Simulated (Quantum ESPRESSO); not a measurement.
# Ho: single-point calculation (part 1 of 3)

- system: Ho (P6₃/mmc, 2 atoms in the cell)
- method: Kohn-Sham DFT of a periodic cell, PBE, SSSP 1.3 efficiency PBE, spin-polarised (Quantum ESPRESSO 7.5)

The structure derives from an entry of the Crystallography Open Database.

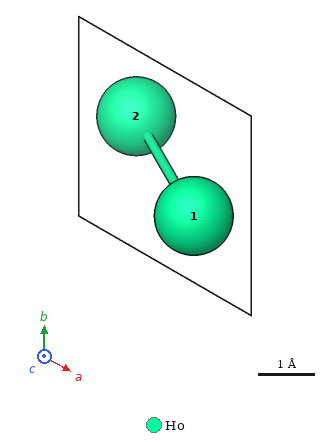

Fig. 1: The structure (ball-and-stick view of the cell of the calculation, along the c axis; atoms are numbered from 1 in the order of the input). An atom can appear more than once, as a periodic image. Near neighbours in the periodic cell (some may lie outside the picture): Ho has 12 Ho at 3.49 to 3.58 Å.

## The input
```
&CONTROL
  calculation = 'scf'
  prefix = 'pwscf'
  outdir = './tmp'
  pseudo_dir = './pseudo'
  tprnfor = .true.
  tstress = .true.
  disk_io = 'nowf'
/
&SYSTEM
  ibrav = 0
  nat = 2
  ntyp = 1
  ecutwfc = 55
  ecutrho = 440
  nbnd = 33
  occupations = 'smearing'
  smearing = 'fd'
  degauss = 0.00367493
  nspin = 2
  starting_magnetization(1) = 0.2619
/
&ELECTRONS
  conv_thr = 4d-10
  electron_maxstep = 120
  mixing_beta = 0.3
/
ATOMIC_SPECIES
Ho   164.9303 Ho.paw.z_21.atompaw.wentzcovitch.v1.2.upf
CELL_PARAMETERS angstrom
   3.5773000000    0.0000000000    0.0000000000
  -1.7886500000    3.0980326770    0.0000000000
   0.0000000000    0.0000000000    5.6158000000
ATOMIC_POSITIONS crystal
Ho     0.6666666667    0.3333333333    0.7500000000
Ho     0.3333333333    0.6666666667    0.2500000000
K_POINTS automatic
9 9 5 0 0 0
```

Machine: 1 thread of Arm Neoverse V2, 24 GiB of memory available, shared host.

Run as:
```bash
OMP_NUM_THREADS=1 pw.x -in pw.in > pw.out
```

## What the program printed
```
This program is part of the open-source Quantum ESPRESSO suite
     for quantum simulation of materials; please cite
         "P. Giannozzi et al., J. Phys.:Condens. Matter 21 395502 (2009);
         "P. Giannozzi et al., J. Phys.:Condens. Matter 29 465901 (2017);
         "P. Giannozzi et al., J. Chem. Phys. 152 154105 (2020);
          URL
     in publications or presentations arising from this work. More details at

     file Ho.paw.z_21.atompaw.wentzcovitch.v1.2.upf: wavefunction(s)  6S 0P 5D 0D 4F 0F renormalized
     Message from routine setup:
     using ibrav=0 with symmetry is DISCOURAGED, use correct ibrav instead

     G-vector sticks info
     --------------------
     sticks:   dense  smooth     PW     G-vecs:    dense   smooth      PW
     Sum        1393     685    199                65543    23139    3741

     Using Slab Decomposition

     bravais-lattice index     =            0
     lattice parameter (alat)  =       6.7601  a.u.
     unit-cell volume          =     420.0003 (a.u.)^3
     number of atoms/cell      =            2
     number of atomic types    =            1
     number of electrons       =        42.00
     number of Kohn-Sham states=           33
     kinetic-energy cutoff     =      55.0000  Ry
     charge density cutoff     =     440.0000  Ry
     scf convergence threshold =      4.0E-10
     mixing beta               =       0.3000
     number of iterations used =            8  plain     mixing
     Exchange-correlation= SLA PW PBX PBC
                           (   1   4   3   4   0   0   0)

     celldm(1)=   6.760117  celldm(2)=   0.000000  celldm(3)=   0.000000
     celldm(4)=   0.000000  celldm(5)=   0.000000  celldm(6)=   0.000000

     crystal axes: (cart. coord. in units of alat)
               a(1) = (   1.000000   0.000000   0.000000 )
               a(2) = (  -0.500000   0.866025   0.000000 )
               a(3) = (   0.000000   0.000000   1.569843 )

     reciprocal axes: (cart. coord. in units 2 pi/alat)
               b(1) = (  1.000000  0.577350 -0.000000 )
               b(2) = (  0.000000  1.154701  0.000000 )
               b(3) = (  0.000000 -0.000000  0.637006 )

     PseudoPot. # 1 for Ho read from file:
     Ho.paw.z_21.atompaw.wentzcovitch.v1.2.upf
     Pseudo is Projector augmented-wave + core cor, Zval = 21.0
     Generated using ATOMPAW code
     Shape of augmentation charge: BESSEL
     Using radial grid of 1114 points,  8 beta functions with:
                l(1) =   0
                l(2) =   0
                l(3) =   1
                l(4) =   1
                l(5) =   2
                l(6) =   2
                l(7) =   3
                l(8) =   3
     Q(r) pseudized with 0 coefficients

     atomic species   valence    mass     pseudopotential
     Ho               21.00   164.93030     Ho( 1.00)

     Starting magnetic structure
     atomic species   magnetization
     Ho              0.262

     24 Sym. Ops., with inversion, found (12 have fractional translation)

   Cartesian axes

     site n.     atom                  positions (alat units)
         1        Ho     tau(   1) = (   0.5000000   0.2886751   1.1773824  )
         2        Ho     tau(   2) = (  -0.0000000   0.5773503   0.3924608  )

     number of k points=    36  Fermi-Dirac smearing, width (Ry)=  0.0037
                       cart. coord. in units 2pi/alat
        k(    1) = (   0.0000000   0.0000000   0.0000000), wk =   0.0024691
        k(    2) = (   0.0000000   0.0000000   0.1274013), wk =   0.0049383
        k(    3) = (   0.0000000   0.0000000   0.2548025), wk =   0.0049383
        k(    4) = (   0.0000000   0.1283001   0.0000000), wk =   0.0148148
        k(    5) = (   0.0000000   0.1283001   0.1274013), wk =   0.0296296
        k(    6) = (   0.0000000   0.1283001   0.2548025), wk =   0.0296296
        k(    7) = (   0.0000000   0.2566001   0.0000000), wk =   0.0148148
        k(    8) = (   0.0000000   0.2566001   0.1274013), wk =   0.0296296
        k(    9) = (   0.0000000   0.2566001   0.2548025), wk =   0.0296296
        k(   10) = (   0.0000000   0.3849002   0.0000000), wk =   0.0148148
        k(   11) = (   0.0000000   0.3849002   0.1274013), wk =   0.0296296
        k(   12) = (   0.0000000   0.3849002   0.2548025), wk =   0.0296296
        k(   13) = (   0.0000000   0.5132002   0.0000000), wk =   0.0148148
        k(   14) = (   0.0000000   0.5132002   0.1274013), wk =   0.0296296
        k(   15) = (   0.0000000   0.5132002   0.2548025), wk =   0.0296296
        k(   16) = (   0.1111111   0.1924501   0.0000000), wk =   0.0148148
        k(   17) = (   0.1111111   0.1924501   0.1274013), wk =   0.0296296
        k(   18) = (   0.1111111   0.1924501   0.2548025), wk =   0.0296296
        k(   19) = (   0.1111111   0.3207501   0.0000000), wk =   0.0296296
        k(   20) = (   0.1111111   0.3207501   0.1274013), wk =   0.0592593
        k(   21) = (   0.1111111   0.3207501   0.2548025), wk =   0.0592593
        k(   22) = (   0.1111111   0.4490502   0.0000000), wk =   0.0296296
        k(   23) = (   0.1111111   0.4490502   0.1274013), wk =   0.0592593
        k(   24) = (   0.1111111   0.4490502   0.2548025), wk =   0.0592593
        k(   25) = (   0.1111111   0.5773503   0.0000000), wk =   0.0148148
        k(   26) = (   0.1111111   0.5773503   0.1274013), wk =   0.0296296
        k(   27) = (   0.1111111   0.5773503   0.2548025), wk =   0.0296296
        k(   28) = (   0.2222222   0.3849002   0.0000000), wk =   0.0148148
        k(   29) = (   0.2222222   0.3849002   0.1274013), wk =   0.0296296
        k(   30) = (   0.2222222   0.3849002   0.2548025), wk =   0.0296296
        k(   31) = (   0.2222222   0.5132002   0.0000000), wk =   0.0296296
        k(   32) = (   0.2222222   0.5132002   0.1274013), wk =   0.0592593
        k(   33) = (   0.2222222   0.5132002   0.2548025), wk =   0.0592593
        k(   34) = (   0.3333333   0.5773503   0.0000000), wk =   0.0049383
        k(   35) = (   0.3333333   0.5773503   0.1274013), wk =   0.0098765
        k(   36) = (   0.3333333   0.5773503   0.2548025), wk =   0.0098765

     Dense  grid:    65543 G-vectors     FFT dimensions: (  45,  45,  72)

     Smooth grid:    23139 G-vectors     FFT dimensions: (  32,  32,  54)

     Generating pointlists ...
     new r_m :   0.4019 (alat units)  2.7171 (a.u.) for type    1

     Initial potential from superposition of free atoms

     starting charge      41.9914, renormalised to      42.0000
     Starting wfcs are   64 randomized atomic wfcs

     Self-consistent Calculation

     iteration #  1     ecut=    55.00 Ry     beta= 0.30
     Davidson diagonalization with overlap
     ethr =  1.00E-02,  avg # of iterations =  2.5

     total energy              =   -1656.95784493 Ry
     estimated scf accuracy    <       3.28907322 Ry

     total magnetization       =     4.66 Bohr mag/cell
     absolute magnetization    =     4.66 Bohr mag/cell

     iteration #  2     ecut=    55.00 Ry     beta= 0.30
     Davidson diagonalization with overlap
     ethr =  7.83E-03,  avg # of iterations =  4.1

     total energy              =   -1656.20273234 Ry
     estimated scf accuracy    <      37.53072253 Ry

     total magnetization       =     9.82 Bohr mag/cell
     absolute magnetization    =     9.82 Bohr mag/cell

     iteration #  3     ecut=    55.00 Ry     beta= 0.30
     Davidson diagonalization with overlap
     ethr =  7.83E-03,  avg # of iterations =  2.4

     total energy              =   -1659.02876662 Ry
     estimated scf accuracy    <       0.32005120 Ry

     total magnetization       =     9.02 Bohr mag/cell
     absolute magnetization    =     9.02 Bohr mag/cell

     iteration #  4     ecut=    55.00 Ry     beta= 0.30
     Davidson diagonalization with overlap
     ethr =  7.62E-04,  avg # of iterations =  2.9

     total energy              =   -1659.08226170 Ry
     estimated scf accuracy    <       0.02433402 Ry

     total magnetization       =     7.66 Bohr mag/cell
     absolute magnetization    =     7.66 Bohr mag/cell

     iteration #  5     ecut=    55.00 Ry     beta= 0.30
     Davidson diagonalization with overlap
     ethr =  5.79E-05,  avg # of iterations =  4.5

     total energy              =   -1659.11369542 Ry
     estimated scf accuracy    <       0.01744944 Ry

     total magnetization       =     7.83 Bohr mag/cell
     absolute magnetization    =     7.83 Bohr mag/cell

     iteration #  6     ecut=    55.00 Ry     beta= 0.30
     Davidson diagonalization with overlap
     ethr =  4.15E-05,  avg # of iterations =  1.8

     total energy              =   -1659.13247517 Ry
     estimated scf accuracy    <       0.29130771 Ry

     total magnetization       =     8.71 Bohr mag/cell
     absolute magnetization    =     8.71 Bohr mag/cell

     iteration #  7     ecut=    55.00 Ry     beta= 0.30
     Davidson diagonalization with overlap
     ethr =  4.15E-05,  avg # of iterations =  1.2

     total energy              =   -1659.13322787 Ry
     estimated scf accuracy    <       0.09026915 Ry

     total magnetization       =     8.14 Bohr mag/cell
     absolute magnetization    =     8.14 Bohr mag/cell

     iteration #  8     ecut=    55.00 Ry     beta= 0.30
     Davidson diagonalization with overlap
     ethr =  4.15E-05,  avg # of iterations =  1.0

     total energy              =   -1659.08425532 Ry
     estimated scf accuracy    <       0.21051589 Ry

     total magnetization       =     8.44 Bohr mag/cell
     absolute magnetization    =     8.44 Bohr mag/cell

     iteration #  9     ecut=    55.00 Ry     beta= 0.30
     Davidson diagonalization with overlap
     ethr =  4.15E-05,  avg # of iterations =  2.3

     total energy              =   -1659.13318519 Ry
     estimated scf accuracy    <       0.15095842 Ry

     total magnetization       =     6.61 Bohr mag/cell
     absolute magnetization    =     6.61 Bohr mag/cell

     iteration # 10     ecut=    55.00 Ry     beta= 0.30
     Davidson diagonalization with overlap
     ethr =  4.15E-05,  avg # of iterations =  1.0

     total energy              =   -1659.13132906 Ry
     estimated scf accuracy    <       0.12860216 Ry

     total magnetization       =     6.67 Bohr mag/cell
     absolute magnetization    =     6.67 Bohr mag/cell

     iteration # 11     ecut=    55.00 Ry     beta= 0.30
     Davidson diagonalization with overlap
     ethr =  4.15E-05,  avg # of iterations =  1.0

     total energy              =   -1659.11539057 Ry
     estimated scf accuracy    <       0.15741319 Ry

     total magnetization       =     6.61 Bohr mag/cell
     absolute magnetization    =     6.61 Bohr mag/cell

     iteration # 12     ecut=    55.00 Ry     beta= 0.30
     Davidson diagonalization with overlap
     ethr =  4.15E-05,  avg # of iterations =  1.1

     total energy              =   -1659.12341964 Ry
     estimated scf accuracy    <       0.00126558 Ry

     total magnetization       =     7.20 Bohr mag/cell
     absolute magnetization    =     7.20 Bohr mag/cell

     iteration # 13     ecut=    55.00 Ry     beta= 0.30
     Davidson diagonalization with overlap
     ethr =  3.01E-06,  avg # of iterations =  2.8

     total energy              =   -1659.12325791 Ry
     estimated scf accuracy    <       0.00055128 Ry

     total magnetization       =     7.22 Bohr mag/cell
     absolute magnetization    =     7.22 Bohr mag/cell

     iteration # 14     ecut=    55.00 Ry     beta= 0.30
     Davidson diagonalization with overlap
     ethr =  1.31E-06,  avg # of iterations =  1.2

     total energy              =   -1659.12384963 Ry
     estimated scf accuracy    <       0.00021800 Ry

     total magnetization       =     7.28 Bohr mag/cell
     absolute magnetization    =     7.28 Bohr mag/cell

     iteration # 15     ecut=    55.00 Ry     beta= 0.30
     Davidson diagonalization with overlap
     ethr =  5.19E-07,  avg # of iterations =  2.0

     total energy              =   -1659.12469116 Ry
     estimated scf accuracy    <       0.00281905 Ry

     total magnetization       =     7.11 Bohr mag/cell
     absolute magnetization    =     7.11 Bohr mag/cell

     iteration # 16     ecut=    55.00 Ry     beta= 0.30
     Davidson diagonalization with overlap
     ethr =  5.19E-07,  avg # of iterations =  1.9

     total energy              =   -1659.12522479 Ry
     estimated scf accuracy    <       0.00693274 Ry

     total magnetization       =     6.99 Bohr mag/cell
     absolute magnetization    =     7.00 Bohr mag/cell

     iteration # 17     ecut=    55.00 Ry     beta= 0.30
     Davidson diagonalization with overlap
     ethr =  5.19E-07,  avg # of iterations =  2.0

     total energy              =   -1659.12429256 Ry
     estimated scf accuracy    <       0.00730782 Ry

     total magnetization       =     6.94 Bohr mag/cell
     absolute magnetization    =     6.98 Bohr mag/cell

     iteration # 18     ecut=    55.00 Ry     beta= 0.30
     Davidson diagonalization with overlap
     ethr =  5.19E-07,  avg # of iterations =  2.2

     total energy              =   -1659.12496488 Ry
     estimated scf accuracy    <       0.00033389 Ry

     total magnetization       =     7.01 Bohr mag/cell
     absolute magnetization    =     7.11 Bohr mag/cell

     iteration # 19     ecut=    55.00 Ry     beta= 0.30
     Davidson diagonalization with overlap
     ethr =  5.19E-07,  avg # of iterations =  3.1

     total energy              =   -1659.12552294 Ry
     estimated scf accuracy    <       0.00090463 Ry

     total magnetization       =     6.99 Bohr mag/cell
     absolute magnetization    =     7.25 Bohr mag/cell

     iteration # 20     ecut=    55.00 Ry     beta= 0.30
     Davidson diagonalization with overlap
     ethr =  5.19E-07,  avg # of iterations =  1.9

     total energy              =   -1659.12559896 Ry
     estimated scf accuracy    <       0.00032677 Ry

     total magnetization       =     6.94 Bohr mag/cell
     absolute magnetization    =     7.24 Bohr mag/cell

     iteration # 21     ecut=    55.00 Ry     beta= 0.30
     Davidson diagonalization with overlap
     ethr =  5.19E-07,  avg # of iterations =  2.0

     total energy              =   -1659.12564644 Ry
     estimated scf accuracy    <       0.00000632 Ry

     total magnetization       =     6.88 Bohr mag/cell
     absolute magnetization    =     7.23 Bohr mag/cell

     iteration # 22     ecut=    55.00 Ry     beta= 0.30
     Davidson diagonalization with overlap
     ethr =  1.51E-08,  avg # of iterations =  5.1

     total energy              =   -1659.12572451 Ry
     estimated scf accuracy    <       0.00001866 Ry

     total magnetization       =     6.85 Bohr mag/cell
     absolute magnetization    =     7.24 Bohr mag/cell

     iteration # 23     ecut=    55.00 Ry     beta= 0.30
     Davidson diagonalization with overlap
     ethr =  1.51E-08,  avg # of iterations =  2.0

     total energy              =   -1659.12572637 Ry
     estimated scf accuracy    <       0.00001570 Ry

     total magnetization       =     6.84 Bohr mag/cell
     absolute magnetization    =     7.24 Bohr mag/cell

     iteration # 24     ecut=    55.00 Ry     beta= 0.30
     Davidson diagonalization with overlap
     ethr =  1.51E-08,  avg # of iterations =  1.5

     total energy              =   -1659.12572486 Ry
     estimated scf accuracy    <       0.00002905 Ry

     total magnetization       =     6.83 Bohr mag/cell
     absolute magnetization    =     7.24 Bohr mag/cell

     iteration # 25     ecut=    55.00 Ry     beta= 0.30
     Davidson diagonalization with overlap
     ethr =  1.51E-08,  avg # of iterations =  1.0

     total energy              =   -1659.12572007 Ry
     estimated scf accuracy    <       0.00004716 Ry

     total magnetization       =     6.83 Bohr mag/cell
     absolute magnetization    =     7.24 Bohr mag/cell

     iteration # 26     ecut=    55.00 Ry     beta= 0.30
     Davidson diagonalization with overlap
     ethr =  1.51E-08,  avg # of iterations =  1.6

     total energy              =   -1659.12571902 Ry
     estimated scf accuracy    <       0.00002159 Ry

     total magnetization       =     6.84 Bohr mag/cell
     absolute magnetization    =     7.24 Bohr mag/cell

     iteration # 27     ecut=    55.00 Ry     beta= 0.30
     Davidson diagonalization with overlap
     ethr =  1.51E-08,  avg # of iterations =  1.0

     total energy              =   -1659.12571963 Ry
     estimated scf accuracy    <       0.00001950 Ry

     total magnetization       =     6.83 Bohr mag/cell
     absolute magnetization    =     7.24 Bohr mag/cell

     iteration # 28     ecut=    55.00 Ry     beta= 0.30
     Davidson diagonalization with overlap
     ethr =  1.51E-08,  avg # of iterations =  1.0

     total energy              =   -1659.12570417 Ry
     estimated scf accuracy    <       0.00004559 Ry

     total magnetization       =     6.83 Bohr mag/cell
     absolute magnetization    =     7.24 Bohr mag/cell

     iteration # 29     ecut=    55.00 Ry     beta= 0.30
     Davidson diagonalization with overlap
     ethr =  1.51E-08,  avg # of iterations =  2.1

     total energy              =   -1659.12571869 Ry
     estimated scf accuracy    <       0.00001732 Ry
```

Time and hardware: the PBE single point behind this (2 atoms in its input) needed 8.7 min of wall time on one thread of Arm Neoverse V2. The machine was shared, so the time is rough.
